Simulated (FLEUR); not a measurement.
Input file:

```
<?xml version="1.0" encoding="UTF-8" standalone="no"?>
<fleurInput fleurInputVersion="0.39">
   <comment>
      Pb                                                                                                  
   </comment>
   <calculationSetup>
      <cutoffs Kmax="3.8" Gmax="11.8" GmaxXC="11.8" numbands="0"/>
      <scfLoop itmax="60" minDistance="0.00001" maxIterBroyd="15" imix="Anderson" alpha="0.05" precondParam="0.0" spinf="2.0"/>
      <coreElectrons ctail="T" frcor="F" kcrel="0" coretail_lmax="0"/>
      <xcFunctional name="wign" relativisticCorrections="F"/>
      <magnetism jspins="1"/>
      <soc l_soc="F" theta="0.0" phi="0.0" spav="F"/>
      <expertModes spex="0" secvar="F"/>
      <geometryOptimization l_f="F" forcealpha="1.0" forcemix="BFGS" epsdisp="0.00001" epsforce="0.00001"/>
      <ldaU l_linMix="F" mixParam="0.05" spinf="1.0"/>
   </calculationSetup>
   <cell>
      <bzIntegration valenceElectrons="20.0" mode="hist" fermiSmearingEnergy="0.00183747">
         <kPointListSelection listName="default-1"/>
         <!-- k-points included here -->
         <xi:include xmlns:xi="http://www.w3.org/2001/XInclude" href="kpts.xml"> </xi:include>
      </bzIntegration>
      <!-- symmetry operations included here -->
      <xi:include xmlns:xi="http://www.w3.org/2001/XInclude" href="sym.xml"> </xi:include>
      <bulkLattice scale="1.0">
         <bravaisMatrix>
            <row-1>    0.0000000000000000     4.6771099529074922     4.6771099529074922</row-1>
            <row-2>    4.6771099529074922     0.0000000000000000     4.6771099529074922</row-2>
            <row-3>    4.6771099529074922     4.6771099529074922     0.0000000000000000</row-3>
         </bravaisMatrix>
      </bulkLattice>
   </cell>
   <atomSpecies>
      <species name="Lead (Pb)" element="Pb" atomicNumber="82">
         <mtSphere radius="2.66" gridPoints="879" logIncrement="0.015"/>
         <atomicCutoffs lmax="11" lnonsphr="8"/>
         <electronConfig flipSpins="F">
            <coreConfig>(1s1/2) (2s1/2) (2p1/2) (2p3/2) (3s1/2) (3p1/2) (3p3/2) (4s1/2) (3d3/2) (3d5/2) (4p1/2) (4p3/2) (4d3/2) (4d5/2) (4f5/2) (4f7/2) (5s1/2)</coreConfig>
            <valenceConfig>(5p1/2) (5p3/2) (6s1/2) (5d3/2) (5d5/2) (6p1/2) (6p3/2)</valenceConfig>
            <stateOccupation state="(6p1/2)" spinUp="0.333333" spinDown="0.333333"/>
            <stateOccupation state="(6p3/2)" spinUp="0.666667" spinDown="0.666667"/>
         </electronConfig>
         <energyParameters s="6" p="6" d="5" f="5"/>
         <lo type="SCLO" l="1" n="5" eDeriv="0"/>
         <lo type="SCLO" l="1" n="5" eDeriv="1"/>
         <lo type="SCLO" l="0" n="6" eDeriv="2"/>
         <lo type="SCLO" l="2" n="5" eDeriv="2"/>
         <lo type="SCLO" l="3" n="5" eDeriv="2"/>
      </species>
   </atomSpecies>
   <atomGroups>
      <atomGroup species="Lead (Pb)">
         <relPos label="                   1">.0000000000 .0000000000 .0000000000</relPos>
         <force calculate="T" relaxXYZ="TTT"/>
      </atomGroup>
   </atomGroups>
   <output dos="F" band="F" slice="F">
      <checks vchk="F" cdinf="F"/>
      <bandDOS minEnergy="-.5*Htr" maxEnergy="0.5*Htr" sigma="0.015" storeEVData="T"/>
      <vacuumDOS vacdos="F" integ="F" star="F" nstars="0" locx1="0.0" locy1="0.0" locx2="0.0" locy2="0.0" nstm="0" tworkf="0.0"/>
      <unfoldingBand unfoldBand="F" supercellX="1" supercellY="1" supercellZ="1"/>
      <plotting iplot="0" polar="F">
         <plot TwoD="T" vec1="  1.0  0.0  0.0" vec2="  0.0  1.0  0.0" vec3="  0.0  0.0  1.0" zero="  0.0  0.0  0.0" file="plot"/>
      </plotting>
      <chargeDensitySlicing numkpt="0" minEigenval="0.0" maxEigenval="0.0" nnne="0" pallst="F"/>
      <specialOutput eonly="F"/>
      <magneticCircularDichroism mcd="F" energyLo="-10.0" energyUp="0.0"/>
   </output>
  <!-- We include the file relax.xml here to enable relaxations (see documentation) -->
  <xi:include xmlns:xi="http://www.w3.org/2001/XInclude" href="relax.xml"> <xi:fallback/> </xi:include>
</fleurInput>
```

Command:

```sh
inpgen -f crystal.txt -profile fastHighL; fleur; fleur (bands)
```

Below, planes, directions and counts refer to the conventional cell (a = 4.95 Å, b = 4.95 Å, c = 4.95 Å, α = 90.00°, β = 90.00°, γ = 90.00°).

Space group Fm-3m.

Computed with FLEUR Kohn-Sham DFT of a periodic cell, Wigner, all-electron (FLEUR MaX-R8.1 (patched build s14)).

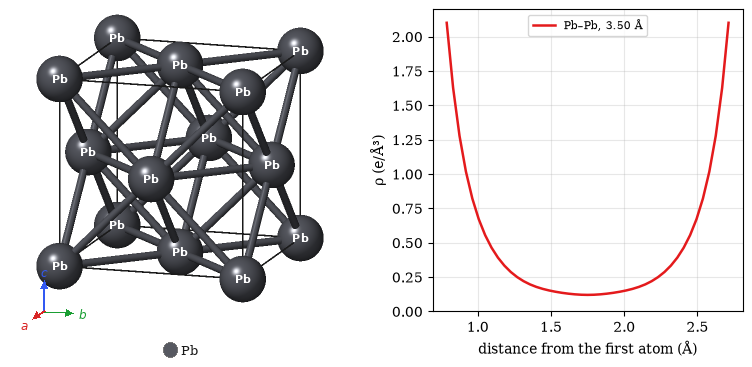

Pb. Total electron density along straight lines between neighbouring atoms. The curves leave out the atomic cores. The structure is drawn too.

The calculation treats all electrons.

Q: What can be read from the curves?

A: Pb–Pb (3.50 Å): ρ at the midpoint is about 0.12 e/Å³.

Time and hardware: the Wigner band structure behind this took 9.2 s on one thread of AMD EPYC 7B13 (Zen 3). The host was shared, so the time is rough.
